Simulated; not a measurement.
## Geometry relaxation of MgAu

- system: MgAu (Pm-3m, 2 atoms in the cell)
- method: DFT PBEsol, scalar-relativistic, plane waves, PAW, no spin polarisation

The structure derives from an entry of the Crystallography Open Database. It belongs to a series of runs on one base structure; here: cell and atoms relaxed tightly for response. Figures and captions count atoms from 1; the log counts them from 0 in places.

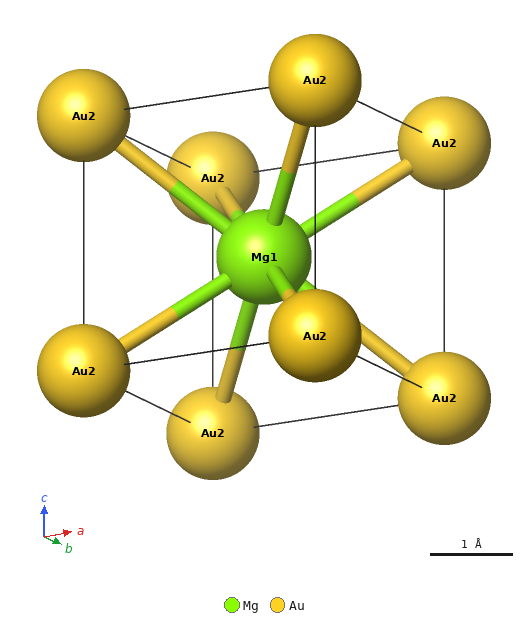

**Figure 1.** The structure as given in the input (ball-and-stick view of the cell of the calculation, seen at an oblique angle; atoms are numbered from 1 in the order of the input). An atom can appear more than once, as a periodic image.

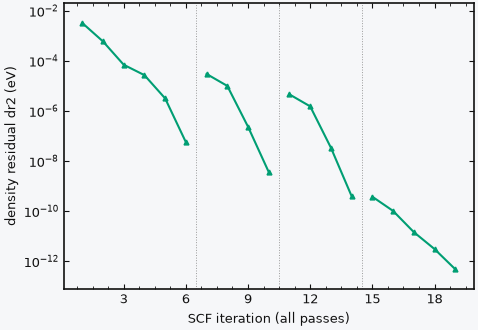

**Figure 2.** Convergence of the self-consistent field: density residual dr2 against the SCF iteration. The dotted lines part the SCF passes of the relaxation: geometry steps, rejected trials and re-solves on a re-selected basis. The passes take 6, 4, 4 and 5 iterations.

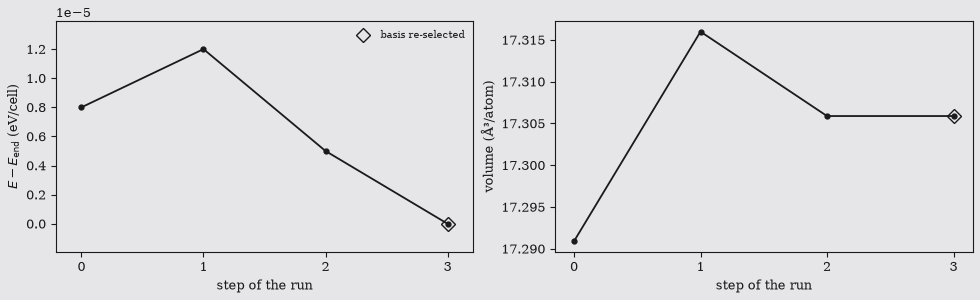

**Figure 3.** Progress of the relaxation, step by step (the first geometry is step 0 here and step 1 in the log). The atoms keep their places relative to the cell (all moves are under 0.005 Å). The volume changes by +0.1 %, with a = b = c 3.258 → 3.259 Å (0.0 %). The space group stays Pm-3m (No. 221). Over 2 geometry steps the energy falls by next to nothing (0.0 meV per cell of the calculation). All forces vanish by symmetry, so only the cell relaxes. The pressure goes from 0.08 to 0.00 GPa. A last SCF at the same geometry on a re-selected plane-wave basis shifts the energy by next to nothing (0.0 meV per cell of the calculation).

These pictures come from the run below.

Input file
```yaml
crystal:
  lattice:
    - [3.2579860845, 0.0, 0.0]
    - [0.0, 3.2579860845, 0.0]
    - [0.0, 0.0, 3.2579860845]
  atoms:
    - { symbol: Mg, position: [0.5, 0.5, 0.5] }
    - { symbol: Au, position: [0.0, 0.0, 0.0] }
basis:
  ecutwfc: 420
kpoints:
  mp_grid: { grid: [14, 14, 14] }
hamiltonian:
  xc: pbesol
scf:
  occupations: { method: fermi_dirac, width: 0.15 }
output:
  forces: true
  stress: true
  eigenvalues: true
relax:
  adjacent_minimum: "off"
  f_tol: 0.001
  max_steps: 60
  cell: { stress_tol: 0.01 }
```

Launch command:
```bash
dft run input.yaml --threads 1 --pin off --max-ram 3072MiB --backend cpu --events-out ev --progress --plain --runs-dir out
```

Log
```
Engine: dft, aarch64-unknown-linux-gnu
Pseudopotentials: kind: paw
Pseudopotential: Mg, paw, valence charge 10, recommended cutoff 420 eV (normal), Mg.paw
Pseudopotential: Au, paw, valence charge 19, recommended cutoff 420 eV (normal), Au.paw
Functional definition: PBEsol
  exchange = pbesol_x
  correlation = pbesol_c
Crystal: 2 atoms, lattice volume = 34.582 Å³
Basis set: ecut = 420 eV, 691 PW (Γ), exchange–correlation on 48×48×48 points (8 copies of the dense FFT grid, shifted against one another)
Bands: 19, of which v1, the nominal top of the filled ones, is band 15 counted from 1 (14 counted from 0)
Symmetry: 48 space group operations
Space group: Pm-3m (ITA 221), of the structure as read, at distance tolerance 3.3e-5 Å
k-points: 120 of 2744
Non-local potential: Mg, projectors of the file, l = 0: 3, l = 1: 2, l = 2: 1
Non-local potential: Au, projectors of the file, l = 0: 3, l = 1: 2, l = 2: 2, l = 3: 1
PAW form: soft (Blöchl's): semilocal exchange-correlation on the pseudo side does not see the compensation charge
PAW frozen core: Mg, regenerated for the run's functional, and the local potential with it (the file was generated under x = pbe(κ = 0.804, μ = 0.2195149727645171), c = pbe(β = 0.06672455060314922))
PAW frozen core: Au, regenerated for the run's functional, and the local potential with it (the file was generated under x = pbe(κ = 0.804, μ = 0.2195149727645171), c = pbe(β = 0.06672455060314922))
PAW one-centre angular grid: Mg, 110 points (default); XC on 64 Gauss nodes
PAW one-centre angular grid: Au, 590 points (default); XC on 64 Gauss nodes
Initial density: superposition of atomic densities (neutral atoms: chi_scale 0, normalization atom), corrected by the library's trained network
Initial wavefunctions: pseudopotential atomic-orbital guess
Functional: x = pbesol(κ = 0.804, μ = 0.12345679012345678), c = pbesol(β = 0.046)
SCF iter   1: F=—  HF=-14920.367002 eV  |F-HF|=—  |Δ(HF+E_count)|=         —  Δρ=3.67e-3  dr2=3.30e-3  ethr=1.77e-3  ⟨swp⟩=4.9  Hψ=9355  notcnv=0
preconditioner: auto → none  [metal: Δε(μ)=0.065 eV  Ē_g=10.896 eV  σ=0.150 eV  W_gap=0.11  n_scr=6 (ndim 8)  ℏωp=22.8 eV  f_vac=0.000  D(μ)=0.53/eV (n_scr^D=0)  sad-step TF]
SCF iter   2: F=—  HF=-14920.366680 eV  |F-HF|=—  |Δ(HF+E_count)|=   3.22e-4  Δρ=1.56e-3  dr2=6.05e-4  ethr=1.14e-5  ⟨swp⟩=2.8  Hψ=4789  notcnv=0
SCF iter   3: F=—  HF=-14920.366430 eV  |F-HF|=—  |Δ(HF+E_count)|=   2.50e-4  Δρ=4.64e-4  dr2=7.09e-5  ethr=2.09e-6  ⟨swp⟩=2.0  Hψ=3392  notcnv=0
SCF iter   4: F=—  HF=-14920.366382 eV  |F-HF|=—  |Δ(HF+E_count)|=   4.77e-5  Δρ=2.51e-4  dr2=2.72e-5  ethr=2.44e-7  ⟨swp⟩=2.0  Hψ=3049  notcnv=0
SCF iter   5: F=—  HF=-14920.366376 eV  |F-HF|=—  |Δ(HF+E_count)|=   6.20e-6  Δρ=8.82e-5  dr2=3.21e-6  ethr=9.36e-8  ⟨swp⟩=2.1  Hψ=2890  notcnv=0
SCF iter   6: F=-14920.366375 eV  HF=-14920.366375 eV  |F-HF|=4.71e-8  |Δ(HF+E_count)|=   7.25e-7  Δρ=1.17e-5  dr2=5.75e-8  ethr=3.45e-10  ⟨swp⟩=3.7  Hψ=9418  notcnv=0
the search or the solves at the SCF's close seem to have found levels that the self-consistency loop had missed (the run counts 1). By its estimate they hold under 1e-12 electrons; where the run keeps them, the occupations were computed again with them
SCF 1 converged in 6 iterations: F = -14920.366375 eV  dr2 = 5.75e-8
  greatest PAW one-centre occupation: 1.001 electrons in one spin orbital (limit 2), on the Au atom at site 1 (counted from 0), in its partial waves of l = 0
relax step   1: F+E_penalty+E_count = -14920.36637528 eV  Δ(F+E_penalty+E_count) = +0.000e0 eV  max|allowed force component| = 1.946e-29 eV/Å  Δτ_max = 0.0000 Å  P = +0.080 GPa  Ω = 34.582 Å³  (6 SCF iters, dr2 threshold 1.00e-7 eV, accepted)
Crystal: 2 atoms, lattice volume = 34.632 Å³
Initial density: handed on by an earlier stage of this run
Initial wavefunctions: those handed on with the density
iter 1 solved again at ethr=8.44e-8 eV; its pass at ethr=3.10e-3 eV (dr2=2.45e-5 eV) is discarded
SCF iter   1: F=—  HF=-14920.366407 eV  |F-HF|=—  |Δ(HF+E_count)|=         —  Δρ=2.21e-4  dr2=3.03e-5  ethr=8.44e-8  ⟨swp⟩=2.8  Hψ=11729  notcnv=0
preconditioner: auto → none  [metal: Δε(μ)=0.066 eV  Ē_g=10.899 eV  σ=0.150 eV  W_gap=0.11  n_scr=6 (ndim 8)  ℏωp=22.8 eV  f_vac=0.000  D(μ)=0.53/eV (n_scr^D=0)]
SCF iter   2: F=—  HF=-14920.366377 eV  |F-HF|=—  |Δ(HF+E_count)|=   3.05e-5  Δρ=1.72e-4  dr2=1.01e-5  ethr=8.44e-8  ⟨swp⟩=2.0  Hψ=3074  notcnv=0
SCF iter   3: F=—  HF=-14920.366371 eV  |F-HF|=—  |Δ(HF+E_count)|=   5.45e-6  Δρ=3.38e-5  dr2=2.37e-7  ethr=3.48e-8  ⟨swp⟩=2.0  Hψ=2982  notcnv=0
SCF iter   4: F=-14920.366371 eV  HF=-14920.366371 eV  |F-HF|=4.91e-11  |Δ(HF+E_count)|=   1.06e-7  Δρ=5.79e-6  dr2=3.67e-9  ethr=5.49e-11  ⟨swp⟩=3.0  Hψ=9203  notcnv=0
SCF 2 converged in 4 iterations: F = -14920.366371 eV  dr2 = 3.67e-9
relax step   2: F+E_penalty+E_count = -14920.36637113 eV  Δ(F+E_penalty+E_count) = +4.150e-6 eV  max|allowed force component| = 9.992e-30 eV/Å  Δτ_max = 0.0000 Å  P = -0.054 GPa  Ω = 34.632 Å³  energy of the carried Pulay correction = -8.246e-6 eV  (4 SCF iters, dr2 threshold 1.59e-8 eV, accepted)
Crystal: 2 atoms, lattice volume = 34.612 Å³
iter 1 solved again at ethr=1.29e-8 eV; its pass at ethr=3.10e-3 eV (dr2=3.74e-6 eV) is discarded
SCF iter   1: F=—  HF=-14920.366409 eV  |F-HF|=—  |Δ(HF+E_count)|=         —  Δρ=8.62e-5  dr2=4.63e-6  ethr=1.29e-8  ⟨swp⟩=2.6  Hψ=11632  notcnv=0
preconditioner: auto → none  [metal: Δε(μ)=0.062 eV  Ē_g=10.899 eV  σ=0.150 eV  W_gap=0.10  n_scr=6 (ndim 8)  ℏωp=22.8 eV  f_vac=0.000  D(μ)=0.53/eV (n_scr^D=0)]
SCF iter   2: F=—  HF=-14920.366378 eV  |F-HF|=—  |Δ(HF+E_count)|=   3.09e-5  Δρ=6.66e-5  dr2=1.54e-6  ethr=1.29e-8  ⟨swp⟩=2.0  Hψ=3060  notcnv=0
SCF iter   3: F=—  HF=-14920.366378 eV  |F-HF|=—  |Δ(HF+E_count)|=   4.29e-7  Δρ=1.25e-5  dr2=3.44e-8  ethr=5.30e-9  ⟨swp⟩=2.0  Hψ=2978  notcnv=0
SCF iter   4: F=-14920.366378 eV  HF=-14920.366378 eV  |F-HF|=2.55e-11  |Δ(HF+E_count)|=   1.67e-8  Δρ=1.95e-6  dr2=4.00e-10  ethr=2.49e-11  ⟨swp⟩=4.4  Hψ=7125  notcnv=0
SCF 3 converged in 4 iterations: F = -14920.366378 eV  dr2 = 4.00e-10
relax step   3: F+E_penalty+E_count = -14920.36637786 eV  Δ(F+E_penalty+E_count) = -6.729e-6 eV  max|allowed force component| = 8.710e-31 eV/Å  Δτ_max = 0.0000 Å  P = -0.000 GPa  Ω = 34.612 Å³  energy of the carried Pulay correction = -4.927e-6 eV  (4 SCF iters, dr2 threshold 7.22e-9 eV, accepted)
Initial wavefunctions: pseudopotential atomic-orbital guess (no wavefunctions were taken with the density)
iter 1 solved again at ethr=2.78e-9 eV; its pass at ethr=3.10e-3 eV (dr2=8.06e-7 eV) is discarded
SCF iter   1: F=—  HF=-14920.366412 eV  |F-HF|=—  |Δ(HF+E_count)|=         —  Δρ=2.44e-6  dr2=3.80e-10  ethr=2.78e-9  ⟨swp⟩=4.4  Hψ=17359  notcnv=0
preconditioner: auto → none  [metal: Δε(μ)=0.063 eV  Ē_g=10.900 eV  σ=0.150 eV  W_gap=0.10  n_scr=6 (ndim 8)  ℏωp=22.8 eV  f_vac=0.000  D(μ)=0.53/eV (n_scr^D=0)]
SCF iter   2: F=—  HF=-14920.366383 eV  |F-HF|=—  |Δ(HF+E_count)|=   2.94e-5  Δρ=1.21e-6  dr2=1.03e-10  ethr=1.31e-12  ⟨swp⟩=2.8  Hψ=4293  notcnv=0
SCF iter   3: F=—  HF=-14920.366383 eV  |F-HF|=—  |Δ(HF+E_count)|=  8.73e-11  Δρ=2.86e-7  dr2=1.47e-11  ethr=3.57e-13 (applied; sched 1.00e-12)  ⟨swp⟩=2.1  Hψ=3805  notcnv=0
SCF iter   4: F=—  HF=-14920.366383 eV  |F-HF|=—  |Δ(HF+E_count)|=  3.64e-12  Δρ=1.08e-7  dr2=3.09e-12  ethr=5.06e-14 (applied; sched 1.00e-12)  ⟨swp⟩=2.0  Hψ=3879  notcnv=0
SCF iter   5: F=-14920.366383 eV  HF=-14920.366383 eV  |F-HF|=5.46e-12  |Δ(HF+E_count)|=  1.82e-12  Δρ=5.66e-8  dr2=4.84e-13  ethr=1.00e-12  ⟨swp⟩=5.0  Hψ=7966  notcnv=0
SCF 4 converged in 5 iterations: F = -14920.366383 eV  dr2 = 4.84e-13
relax step   4: F+E_penalty+E_count = -14920.36638297 eV  Δ(F+E_penalty+E_count) = -5.108e-6 eV  max|allowed force component| = 6.935e-30 eV/Å  Δτ_max = 0.0000 Å  P = -0.000 GPa  Ω = 34.612 Å³  stress off target by 2.00e-4 GPa  SCF on the basis re-selected at this cell (its energy is not comparable with the rows above)  (5 SCF iters)
basis re-selected at this cell: Δ(F+E_penalty+E_count) = -5.108e-6 eV, ΔP = -0.000 GPa vs the last step (what re-selecting the basis moved, of the pressure what is left beyond the Pulay correction that the steps carried, after the strain that the cell walked since its last selection, with what the two solves' SCF thresholds leave and, on support functions, any second-order correction that the steps lacked; it is no measure of the basis error at this ecutwfc). This SCF's stress stands 2.00e-4 GPa from its target on what of the cell is left free (relax.cell.stress_tol is 1.00e-2 GPa) and its largest allowed force component is 6.94e-30 eV/Å (relax.f_tol is 1.00e-3 eV/Å): within both
SCF converged after 5 iterations
Free energy (F): -14920.366383 eV
Harris-Foulkes:  -14920.366383 eV  (|F-HF|=5.46e-12)
Internal energy: -14920.326935 eV  (E = F + TS)
E sigma→0 (E₀):  -14920.346659 eV
Entropy (-TS):   -0.039448 eV (-19.724 meV/atom)
Fermi energy:    14.205640 eV
--- Per-component energies (eV) ---
  E_band       = -609.057315
  E_kinetic    = 681.921886
  E_local      = -3457.226764  (includes V_loc(G=0)·N_el)
  E_nonlocal   = 171.117733
  E_hartree    = 1349.029131
  E_xc         = -256.739788
  E_vxc        = -313.751260  (∫ρ·V_xc dr)
  E_paw        = -9845.856705  (= ΣΔE_a)
  E_vpaw       = -389.178500  (= ΣTr[D̂ρ^β])
  E_aug_tail   = 0.001369  (compensation charges beyond the density's cutoff)
  E_ewald      = -3562.942139
  E_core_change = 0.368341  (= ΣΔE_core)
  E_smearing   = -0.039448  (= −TS)
  E_closure    = 0.000000  (closes the sum)
  Σ components = -14920.366383   (vs F -14920.366383, Δ=0.00e0)
--- Forces (eV/Å), atoms counted from 1 ---
  atom   1  Mg    -0.00000000    -0.00000000    -0.00000000
  atom   2  Au    -0.00000000     0.00000000    -0.00000000
  max |Σ_I F_I| component: 1.35e-29 eV/Å
--- Stress (GPa, compression-positive) ---
       -0.000200      -0.000000       0.000000
        0.000000      -0.000200      -0.000000
        0.000000      -0.000000      -0.000200
  P = ⅓ Tr σ = -0.0002 GPa (-0.002 kbar)
--- Band table (eV; the first three rows and the last of 120) ---
  k-point 0: bands = ["-91.9222", "-61.1017", "-43.2875", "-43.2875", "-43.2875", "-28.0399", "-28.0399", "-28.0399", "5.0687", "8.4200", "8.4200", "10.2050", "10.2050", "10.2050", "19.6341", "19.6341", "19.6341", "23.1549", "23.1549"]
  k-point 1: bands = ["-91.9222", "-61.1017", "-43.2888", "-43.2874", "-43.2874", "-28.0407", "-28.0399", "-28.0399", "5.1512", "8.4335", "8.4591", "10.1657", "10.1657", "10.2094", "18.9025", "19.7471", "19.7471", "23.0800", "23.5444"]
  k-point 2: bands = ["-91.9221", "-61.1016", "-43.2923", "-43.2871", "-43.2871", "-28.0428", "-28.0398", "-28.0398", "5.3930", "8.4718", "8.5738", "10.0584", "10.0584", "10.2217", "17.4913", "20.0726", "20.0726", "22.8717", "23.8909"]
  k-point 119: bands = ["-91.9206", "-61.0995", "-43.3088", "-43.3088", "-43.3088", "-28.0522", "-28.0522", "-28.0522", "8.3276", "8.3276", "8.3276", "10.9793", "10.9793", "16.1891", "16.1891", "16.1891", "16.7830", "19.0682", "20.3089"]
--- Relaxed structure (3 steps of the walk, 3 accepted, 1 SCFs on fresh bases) ---
  F+E_penalty+E_count = -14920.36638297 eV   max|allowed force component| = 6.935e-30 eV/Å   (the final SCF, on the basis selected at the relaxed cell)
  cell:  # Å, volume = 34.6118 Å³
    - [3.2589271116362757, 6.419766481290786e-35, 0.0]
    - [6.419766481290786e-35, 3.2589271116362757, -3.209883240645393e-35]
    - [0.0, -3.209883240645393e-35, 3.2589271116362757]
  atoms:
    - { symbol: Mg, position: [0.5, 0.5, 0.5] }
    - { symbol: Au, position: [-7.168531049449796e-47, -1.828073506123759e-37, -2.3091454813982624e-37] }
```

Trajectory as extended XYZ (Å, eV, eV/Å), 4 frames, from step=1 to step=4
```
2
Lattice="3.2580 0.0000 0.0000 0.0000 3.2580 0.0000 0.0000 0.0000 3.2580" Properties=species:S:1:pos:R:3:forces:R:3 step=1 energy=-14920.36637 pressure_GPa=0.08
Mg    1.6290    1.6290    1.6290    0.0000   0.0000   0.0000
Au    0.0000    0.0000    0.0000    0.0000   0.0000   0.0000
2
Lattice="3.2596 0.0000 0.0000 0.0000 3.2596 0.0000 0.0000 0.0000 3.2596" Properties=species:S:1:pos:R:3:forces:R:3 step=2 energy=-14920.36637 pressure_GPa=-0.05
Mg    1.6298    1.6298    1.6298    0.0000   0.0000   0.0000
Au    0.0000    0.0000    0.0000    0.0000   0.0000   0.0000
2
Lattice="3.2589 0.0000 0.0000 0.0000 3.2589 0.0000 0.0000 0.0000 3.2589" Properties=species:S:1:pos:R:3:forces:R:3 step=3 energy=-14920.36638 pressure_GPa=-0.00
Mg    1.6295    1.6295    1.6295    0.0000   0.0000   0.0000
Au    0.0000    0.0000    0.0000    0.0000   0.0000   0.0000
2
Lattice="3.2589 0.0000 0.0000 0.0000 3.2589 0.0000 0.0000 0.0000 3.2589" Properties=species:S:1:pos:R:3:forces:R:3 step=4 energy=-14920.36638 pressure_GPa=-0.00
Mg    1.6295    1.6295    1.6295    0.0000   0.0000   0.0000
Au    0.0000    0.0000    0.0000    0.0000   0.0000   0.0000
```

Key numbers

| quantity | value |
| --- | --- |
| outcome | converged |
| space group (tolerance 0.01 Å) | Pm-3m (221) |
| electrons treated | 29 |
| free energy | −14920.3664 eV |
| Fermi energy | 14.206 eV |
| gap on the k-point mesh | none (metallic) |
| pressure | 0.00 GPa |
| final volume | 34.61 Å³ |
| largest force (length of the vector) at the end | under 0.001 eV/Å |
| final cell | a = 3.259 Å, b = 3.259 Å, c = 3.259 Å, α = 90.00°, β = 90.00°, γ = 90.00° |
| hardware | 1 thread of Arm Neoverse V1, 24 GiB of memory available, shared host |
| wall time | 16 s |
| peak memory | 0.36 GiB |

Notes

Results for this metal are sensitive to the k-point mesh. Spin–orbit coupling is left out, which matters for Au.
